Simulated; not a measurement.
Run report: C5, single-point calculation

- system: C5
- method: RKS PBE0-D4/def2-SVP

The geometry comes from this level: PBE-D4/def2-SVPD.

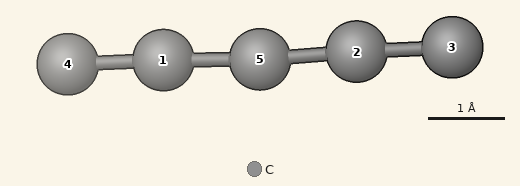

**Figure 1.** The structure (ball-and-stick view, seen at a tilt; atoms are numbered from 1 in the order of the input).

The input
```yaml
crystal:
  periodic: [false, false, false]
  atoms:
    - {symbol: C, position_ang: [-0.409040, -0.738472, 1.006162]}
    - {symbol: C, position_ang: [0.393323, 0.747704, -1.005612]}
    - {symbol: C, position_ang: [0.789340, 1.483374, -2.001682]}
    - {symbol: C, position_ang: [-0.806947, -1.473613, 2.001870]}
    - {symbol: C, position_ang: [0.033334, -0.018993, -0.000738]}
basis:
  gaussian: {orbitals: def2-SVP}
hamiltonian: {xc: pbe0, dispersion: d4}
output: {orbitals: {seedname: orbitals}}
```

Machine: 4 threads of Arm Neoverse V2, 23 GiB of memory available, shared host.

Launch command:
```bash
dft run in.yaml --threads 4 --pin off --events-out ev --progress --plain --max-ram 3916MiB
```

The program's output
```
Functional definition: PBE0
  name "PBE0"
  cite "Adamo & Barone, J. Chem. Phys. 110, 6158 (1999) doi:10.1063/1.478522"
  cite "Perdew, Burke & Ernzerhof, Phys. Rev. Lett. 77, 3865 (1996) doi:10.1103/PhysRevLett.77.3865"
  parent pbe
  parameter a = 0.25
  parameter kappa = 0.804
  parameter beta = 0.06672455060314922
  exchange = (1 - a)*pbe_x(kappa = kappa, mu = beta*pi^2/3) + a*exact_x
  correlation = pbe_c(beta = beta)
790 factors; their error is unknown
mean field evaluation 1: about -5162.7870 eV, gradient 2.9e1 eV
mean field evaluation 2: about -5162.7896 eV, gradient 3.0e1 eV
mean field evaluation 4: about -5164.8691 eV, gradient 5.2e0 eV
mean field evaluation 8: about -5164.9486 eV, gradient 1.1e-2 eV
mean field -5164.94858068 eV, -189.8083594120 hartree, gradient 5.4e-5 eV, S^2 0.000000; 0 other end points of the search recorded, 0 dependent functions left out
reference -5164.94859488 eV, -189.8083599339 hartree; 15, 15 occupied and 55, 55 virtual orbitals, 790 factors
Total energy: -5165.03436776 eV, -189.8115120290 hartree
```

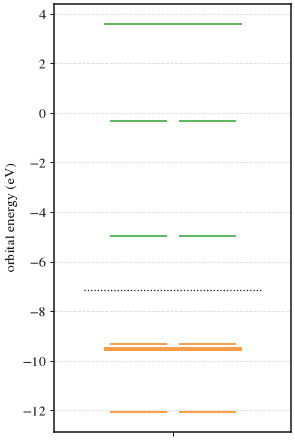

**Figure 2.** Orbital energies near the frontier; the dotted line parts filled from empty levels, and levels within 0.02 eV of each other stand side by side. Highest filled −9.31 eV, lowest empty −4.96 eV, 4.35 eV apart.

Key numbers

| quantity | value |
| --- | --- |
| outcome | converged |
| total energy | −5165.0344 eV |
| mean-field energy | −5164.9486 eV |
| dispersion energy | −0.0858 eV |
| SCF solution under orbital rotations | stable |
| HOMO | −9.31 eV |
| LUMO | −4.96 eV |
| peak memory | 0.38 GiB |

The run behind this (5 atoms in its input) took 0.35 s of wall time on 4 threads of Arm Neoverse V2. The machine was shared, and the program was a development build.
